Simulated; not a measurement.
Run report: Ga3As3CO, single-point calculation

The run: single-point calculation of Ga3As3CO (slab, 8 atoms in the cell). Method and program: DFT, PBEsol, plane waves, PAW, no spin polarisation.

The structure derives from an entry of the Crystallography Open Database. Figures and captions count atoms from 1; the log counts them from 0 in places.

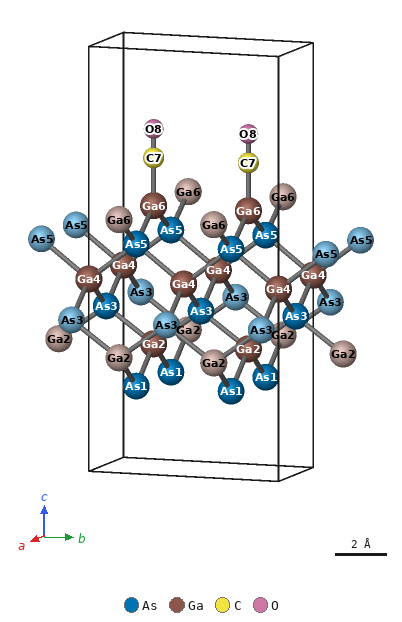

The input geometry (ball-and-stick view of the 1 × 2 repeat of the cell, with the vacuum cut short, seen slightly off an axis; neighbours outside the cell are drawn fainter; atoms are numbered from 1 in the order of the input). An atom can appear more than once, as a periodic image.

Key numbers:

| quantity | value |
| --- | --- |
| outcome | converged |
| electrons treated | 94 |
| free energy | −26473.1383 eV |
| Fermi energy | −0.370 eV |
| gap on the k-point mesh | none (metallic) |
| largest force (length of the vector) | 0.612 eV/Å |
| hardware | 2 threads of AMD EPYC (Zen 3), 32 GiB of memory available, shared host |
| wall time | 39 s (CPU time 78 s) |
| peak memory | 0.93 GiB |

Settings chosen away from the usual ones: scf.mixing.algorithm set to msr1; scf.mixing.beta set to 0.5; scf.convergence.dr2_threshold set to 1e-05; crystal.symmetry set to {"detect": false}. These settings are looser than, or depart from, a standard set-up, so the numbers are not reference values for this system. Notes on the run: the SCF threshold is loose for the printed forces.

Input:
```yaml
crystal:
  lattice:
    - [4.0010046544, 0.0, 0.0]
    - [0.0, 4.0010046544, 0.0]
    - [0.0, 0.0, 27.2228438066]
  atoms:
    - { symbol: As, position: [0.0, 0.5, 0.3122377684] }
    - { symbol: Ga, position: [0.5, 0.5, 0.3642003324] }
    - { symbol: As, position: [0.5, 0.0, 0.4161628963] }
    - { symbol: Ga, position: [0.0, 0.0, 0.4661546234] }
    - { symbol: As, position: [0.0, 0.5, 0.5214493157] }
    - { symbol: Ga, position: [0.5, 0.5, 0.5676668395] }
    - { symbol: C, position: [0.5, 0.5, 0.6382122552] }
    - { symbol: O, position: [0.5, 0.5, 0.6806363228] }
  symmetry: { detect: false }
basis:
  ecutwfc: 420
kpoints:
  mp_grid: { grid: [7, 7, 1] }
hamiltonian:
  xc: pbesol
scf:
  occupations: { method: gaussian, width: 0.05 }
  mixing: { algorithm: msr1, beta: 0.5 }
  convergence: { dr2_threshold: 1.0e-05 }
output:
  forces: true
  eigenvalues: true
efield:
  axis: 3
  dipole_correction: true
  ramp_width: 0.04
```

Launched with:
```bash
dft run input.yaml --threads 2 --pin off --max-ram 5120MiB --backend cpu --events-out ev --progress --plain --runs-dir out
```

Log:
```
Warning: scf.convergence.dr2_threshold = 1e-5 eV is looser than this run's default, which is 1e-7 eV or tighter. The error in the forces grows as the threshold's square root, so leave the key out unless less accurate forces are enough
Engine: dft, x86_64-unknown-linux-gnu
Pseudopotentials: kind: paw
Pseudopotential: As, paw, valence charge 15, recommended cutoff 420 eV (normal), As.paw
Pseudopotential: Ga, paw, valence charge 13, recommended cutoff 420 eV (normal), Ga.paw
Pseudopotential: C, paw, valence charge 4, recommended cutoff 420 eV (normal), C.paw
Pseudopotential: O, paw, valence charge 6, recommended cutoff 420 eV (normal), O.paw
Functional definition: PBEsol
  exchange = pbesol_x
  correlation = pbesol_c
Crystal: 8 atoms, lattice volume = 435.784 Å³
Basis set: ecut = 420 eV, 8523 PW (Γ), exchange–correlation on 54×54×384 points (8 copies of the dense FFT grid, shifted against one another)
Bands: 57, of which v1, the nominal top of the filled ones, is band 47 counted from 1 (46 counted from 0)
Symmetry: 1 space group operations
k-points: 25 of 49 (time reversal used)
Non-local potential: As, projectors of the file, l = 0: 2, l = 1: 2, l = 2: 3, l = 3: 1
Non-local potential: Ga, projectors of the file, l = 0: 2, l = 1: 2, l = 2: 3, l = 3: 1
Non-local potential: C, projectors of the file, l = 0: 2, l = 1: 2, l = 2: 1
Non-local potential: O, projectors of the file, l = 0: 2, l = 1: 2, l = 2: 1
PAW form: soft (Blöchl's): semilocal exchange-correlation on the pseudo side does not see the compensation charge
PAW frozen core: As, regenerated for the run's functional, and the local potential with it (the file was generated under x = pbe(κ = 0.804, μ = 0.2195149727645171), c = pbe(β = 0.06672455060314922))
PAW frozen core: Ga, regenerated for the run's functional, and the local potential with it (the file was generated under x = pbe(κ = 0.804, μ = 0.2195149727645171), c = pbe(β = 0.06672455060314922))
PAW frozen core: C, regenerated for the run's functional, and the local potential with it (the file was generated under x = pbe(κ = 0.804, μ = 0.2195149727645171), c = pbe(β = 0.06672455060314922))
PAW frozen core: O, regenerated for the run's functional, and the local potential with it (the file was generated under x = pbe(κ = 0.804, μ = 0.2195149727645171), c = pbe(β = 0.06672455060314922))
PAW one-centre angular grid: As, 590 points (default); XC on 64 Gauss nodes
PAW one-centre angular grid: Ga, 590 points (default); XC on 64 Gauss nodes
PAW one-centre angular grid: C, 110 points (default); XC on 64 Gauss nodes
PAW one-centre angular grid: O, 110 points (default); XC on 64 Gauss nodes
Initial density: superposition of atomic densities (neutral atoms: chi_scale 0, normalization atom), corrected by the library's trained network
Initial wavefunctions: pseudopotential atomic-orbital guess
Functional: x = pbesol(κ = 0.804, μ = 0.12345679012345678), c = pbesol(β = 0.046)
SCF iter   1: F=—  HF=-26473.453504 eV  |F-HF|=—  |Δ(HF+E_count)|=         —  Δρ=8.70e-3  dr2=3.12e0  ethr=1.77e-3  p=-0.054 e·Å  D=-2.23e-2 V/Å  ΔV_dip=0.61 eV  dr2_dipole=1.60e0  V_vac-E_F(+/−)=6.28/5.68 eV  ⟨swp⟩=7.2  Hψ=6057  notcnv=0  defer=13
efield: sawtooth ramp at fractional position 0.9764 (placed from the atoms, in the widest stretch of the axis that holds none; the zero of the levels goes with the place), width 0.0400; the density the first Hamiltonian is built on has a dipole p = -0.054 e·Å; the dipole correction subtracts the counter field D = -2.23e-2 V/Å, which shifts the + side's vacuum level by +0.61 eV against the − side's; the planar-averaged density in the ramp window peaks in size at 6.2e-6 e/Å³
preconditioner: auto → LDOS  [metal: Δε(μ)=0.035 eV  Ē_g=13.389 eV  σ=0.050 eV  W_gap=0.38  n_scr=70 (ndim 8)  ℏωp=14.0 eV  f_vac=0.584  D(μ)=2.59/eV (n_scr^D=8)  β=0.5 kept]
SCF iter   2: F=—  HF=-26473.224451 eV  |F-HF|=—  |Δ(HF+E_count)|=   2.29e-1  Δρ=5.51e-3  dr2=9.69e-1  ethr=1.77e-3  p=0.034 e·Å  D=1.43e-2 V/Å  ΔV_dip=-0.39 eV  dr2_dipole=4.83e-1  V_vac-E_F(+/−)=5.48/5.87 eV  ⟨swp⟩=2.3  Hψ=1780  notcnv=0  defer=92
SCF iter   3: F=—  HF=-26473.133398 eV  |F-HF|=—  |Δ(HF+E_count)|=   9.11e-2  Δρ=2.05e-3  dr2=2.03e-2  ethr=1.03e-3  p=0.143 e·Å  D=5.92e-2 V/Å  ΔV_dip=-1.61 eV  dr2_dipole=4.52e-4  V_vac-E_F(+/−)=4.33/5.94 eV  ⟨swp⟩=3.0  Hψ=1747  notcnv=0  defer=104
SCF iter   4: F=—  HF=-26473.137357 eV  |F-HF|=—  |Δ(HF+E_count)|=   3.96e-3  Δρ=1.15e-3  dr2=6.61e-3  ethr=2.16e-5  p=0.144 e·Å  D=5.97e-2 V/Å  ΔV_dip=-1.62 eV  dr2_dipole=1.01e-3  V_vac-E_F(+/−)=4.27/5.89 eV  ⟨swp⟩=2.2  Hψ=2607  notcnv=0  defer=103
SCF iter   5: F=—  HF=-26473.137862 eV  |F-HF|=—  |Δ(HF+E_count)|=   5.05e-4  Δρ=4.06e-4  dr2=9.85e-4  ethr=7.03e-6  p=0.139 e·Å  D=5.78e-2 V/Å  ΔV_dip=-1.57 eV  dr2_dipole=1.03e-5  V_vac-E_F(+/−)=4.32/5.90 eV  ⟨swp⟩=2.0  Hψ=2187  notcnv=0  defer=103
SCF iter   6: F=—  HF=-26473.138174 eV  |F-HF|=—  |Δ(HF+E_count)|=   3.12e-4  Δρ=8.74e-5  dr2=7.84e-5  ethr=1.05e-6  p=0.140 e·Å  D=5.80e-2 V/Å  ΔV_dip=-1.58 eV  dr2_dipole=1.34e-5  V_vac-E_F(+/−)=4.31/5.89 eV  ⟨swp⟩=2.0  Hψ=2116  notcnv=0  defer=103
iter 7 met the thresholds in force, and the SCF goes on: an eigenvalue changes by 32.53 meV, over its tolerance of 11.00 meV (output.eigenvalues, Limitations)
SCF iter   7: F=-26473.138268 eV  HF=-26473.138268 eV  |F-HF|=1.42e-8  |Δ(HF+E_count)|=   9.31e-5  Δρ=2.77e-5  dr2=6.33e-6  ethr=1.06e-8  p=0.140 e·Å  D=5.82e-2 V/Å  ΔV_dip=-1.59 eV  dr2_dipole=1.68e-6  V_vac-E_F(+/−)=4.31/5.89 eV  ⟨swp⟩=16.0  Hψ=7483  notcnv=0
iter 8 met the thresholds in force, and the SCF goes on: an eigenvalue changes by 11.44 meV, over its tolerance of 11.00 meV (output.eigenvalues, Limitations)
SCF iter   8: F=-26473.138271 eV  HF=-26473.138273 eV  |F-HF|=1.70e-6  |Δ(HF+E_count)|=   5.25e-6  Δρ=9.21e-6  dr2=1.70e-6  ethr=6.73e-9  p=0.140 e·Å  D=5.82e-2 V/Å  ΔV_dip=-1.58 eV  dr2_dipole=8.38e-7  V_vac-E_F(+/−)=4.31/5.89 eV  ⟨swp⟩=9.1  Hψ=5314  notcnv=0
Mixer restart at iter 8: flushing history
SCF iter   9: F=-26473.136486 eV  HF=-26473.138333 eV  |F-HF|=1.85e-3  |Δ(HF+E_count)|=   6.07e-5  Δρ=1.16e-4  dr2=1.21e-3  ethr=1.81e-9  p=0.138 e·Å  D=5.74e-2 V/Å  ΔV_dip=-1.56 eV  dr2_dipole=6.60e-4  V_vac-E_F(+/−)=4.33/5.89 eV  ⟨swp⟩=3.0  Hψ=2708  notcnv=0  κ⁻¹=1.0e0(r=1)
SCF iter  10: F=-26473.138271 eV  HF=-26473.138274 eV  |F-HF|=3.04e-6  |Δ(HF+E_count)|=   5.98e-5  Δρ=1.16e-5  dr2=2.89e-6  ethr=1.81e-9  p=0.140 e·Å  D=5.82e-2 V/Å  ΔV_dip=-1.58 eV  dr2_dipole=1.21e-7  V_vac-E_F(+/−)=4.31/5.89 eV  ⟨swp⟩=6.2  Hψ=5301  notcnv=0
SCF 1 converged in 10 iterations: F = -26473.138271 eV  dr2 = 2.89e-6
  greatest PAW one-centre occupation: 0.999 electrons in one spin orbital (limit 2), on the As atom at site 0 (counted from 0), in its partial waves of l = 2
```

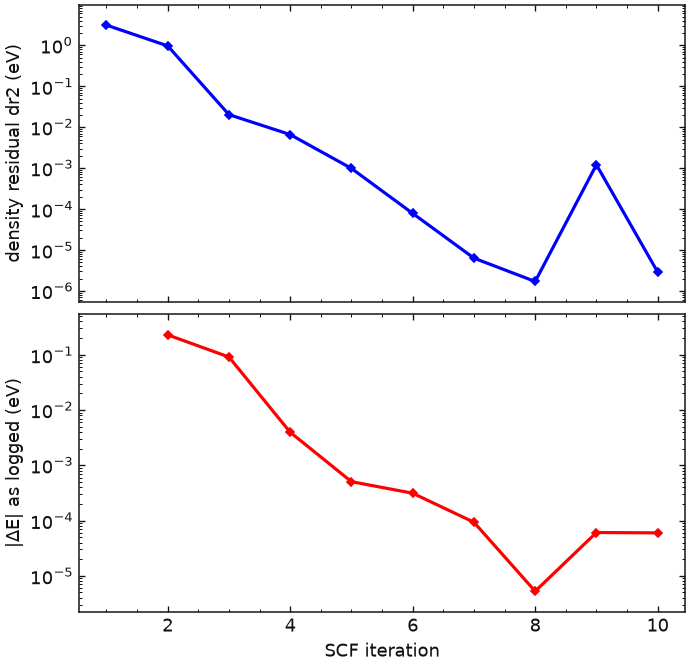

Convergence of the self-consistent field: density residual dr2 and size of the energy change against the SCF iteration. The residual comes down, with one marked jump up, by a factor of about 700, at step 9.

```
SCF converged after 10 iterations
an eigenvalue changed by more than its tolerance at an iteration that met the thresholds in force, so the SCF went on 2 times, its first undamped step at iteration 8: the last check found none over its tolerance
Free energy (F): -26473.138271 eV
Harris-Foulkes:  -26473.138274 eV  (|F-HF|=3.04e-6)
Internal energy: -26473.135753 eV  (E = F + TS)
E sigma→0 (E₀):  -26473.137012 eV
Entropy (-TS):   -0.002518 eV (-0.315 meV/atom)
Fermi energy:    -0.370386 eV
Dipole field:    D = 0.057843 V/Å  (p = 0.139302 e·Å, saw-weighted, corrected)
Work function:   Φ+ = 4.3108 eV   Φ− = 5.8855 eV
Levels:          The Fermi level and band energies are counted from a zero that moves with the ramp; work functions are not
--- Per-component energies (eV) ---
  E_band       = -1782.232268
  E_kinetic    = 909.741640
  E_local      = -102149.508822  (includes V_loc(G=0)·N_el)
  E_nonlocal   = -651.417368
  E_hartree    = 50619.129639
  E_xc         = -555.110438
  E_vxc        = -555.149645  (∫ρ·V_xc dr)
  E_paw        = -11472.583101  (= ΣΔE_a)
  E_vpaw       = -578.819555  (= ΣTr[D̂ρ^β])
  E_aug_tail   = 0.002108  (compensation charges beyond the density's cutoff)
  E_efield     = 0.004029  (sawtooth field / dipole correction)
  E_vefield    = 4.899497  (∫n·V_field dr)
  E_ewald      = 36821.061952
  E_core_change = 5.544608  (= ΣΔE_core)
  E_smearing   = -0.002518  (= −TS)
  E_closure    = -0.000000  (closes the sum)
  Σ components = -26473.138271   (vs F -26473.138271, Δ=0.00e0)
--- Forces (eV/Å), atoms counted from 1 ---
  atom   1  As    -0.00000000     0.00000000     0.21490964
  atom   2  Ga     0.00000000    -0.00000002    -0.61225656
  atom   3  As     0.00000001     0.00000004     0.39524872
  atom   4  Ga     0.00000000    -0.00000001     0.00222995
  atom   5  As     0.00000002     0.00000001    -0.00629913
  atom   6  Ga    -0.00000001    -0.00000002     0.01046771
  atom   7  C     -0.00000013     0.00000003    -0.02689644
  atom   8  O      0.00000004    -0.00000003     0.02263724
  max |Σ_I F_I| component: 4.11e-5 eV/Å
--- Band table (eV; the first three rows and the last of 25) ---
  k-point 0: bands = ["-36.4927", "-36.4916", "-36.4467", "-36.4299", "-36.4222", "-35.6377", "-35.6340", "-35.6075", "-35.5997", "-35.5963", "-35.0728", "-35.0441", "-35.0278", "-34.9461", "-34.9386", "-25.3069", "-16.2938", "-16.1346", "-16.1183", "-16.0418", "-15.9927", "-15.4823", "-15.4174", "-15.3832", "-15.3580", "-15.3348", "-14.6468", "-14.6018", "-14.5326", "-14.5173", "-14.4806", "-13.2267", "-12.1189", "-11.0036", "-10.2658", "-8.7998", "-8.1012", "-7.9330", "-6.0940", "-3.7812", "-3.3594", "-2.9310", "-2.1454", "-1.7305", "-1.3887", "-0.5626", "0.4088", "0.4232", "0.6724", "0.8576", "1.0359", "1.4771", "2.0433", "2.7260", "3.0118", "3.6227", "3.9218"]
  k-point 1: bands = ["-36.4927", "-36.4916", "-36.4468", "-36.4299", "-36.4219", "-35.6377", "-35.6340", "-35.6076", "-35.5997", "-35.5961", "-35.0726", "-35.0441", "-35.0279", "-34.9461", "-34.9386", "-25.3050", "-16.2932", "-16.1332", "-16.1181", "-16.0431", "-15.9937", "-15.4795", "-15.4248", "-15.3829", "-15.3570", "-15.3365", "-14.6514", "-14.6011", "-14.5322", "-14.5161", "-14.4824", "-13.1005", "-12.0194", "-10.9740", "-10.2517", "-8.7679", "-8.0968", "-7.9831", "-6.1203", "-4.2819", "-3.3844", "-3.2643", "-2.6363", "-2.0782", "-0.8743", "-0.5608", "-0.1722", "0.1993", "0.6765", "0.6884", "1.4814", "1.9759", "2.4670", "3.0226", "3.3044", "3.5016", "4.3697"]
  k-point 2: bands = ["-36.4926", "-36.4916", "-36.4469", "-36.4301", "-36.4214", "-35.6377", "-35.6339", "-35.6078", "-35.5998", "-35.5955", "-35.0722", "-35.0442", "-35.0280", "-34.9461", "-34.9385", "-25.3009", "-16.2918", "-16.1299", "-16.1178", "-16.0459", "-15.9958", "-15.4769", "-15.4368", "-15.3821", "-15.3548", "-15.3401", "-14.6664", "-14.5931", "-14.5314", "-14.5141", "-14.4865", "-12.7748", "-11.7729", "-10.9053", "-10.2592", "-8.6896", "-8.0979", "-8.0863", "-6.3855", "-5.1739", "-4.2378", "-3.0247", "-2.9622", "-1.9191", "-1.2463", "-0.7975", "-0.5827", "-0.2697", "0.6291", "0.7245", "1.5501", "1.9869", "2.9179", "3.7730", "3.8083", "4.5304", "4.8788"]
  k-point 24: bands = ["-36.4922", "-36.4914", "-36.4471", "-36.4299", "-36.4217", "-35.6382", "-35.6328", "-35.6076", "-35.6000", "-35.5958", "-35.0721", "-35.0444", "-35.0279", "-34.9465", "-34.9376", "-25.2955", "-16.2882", "-16.1940", "-16.0407", "-16.0387", "-16.0044", "-15.4558", "-15.4390", "-15.4110", "-15.3468", "-15.3339", "-14.6300", "-14.5924", "-14.5828", "-14.4920", "-14.4884", "-12.1059", "-11.3026", "-11.0667", "-9.6661", "-8.9816", "-8.3544", "-7.9551", "-6.9533", "-6.4679", "-5.6788", "-3.5753", "-2.9889", "-2.4395", "-2.1395", "-1.1461", "-0.0237", "0.0176", "0.5442", "1.5205", "2.2943", "2.5087", "3.0940", "3.5190", "4.5914", "4.7212", "4.9129"]
```
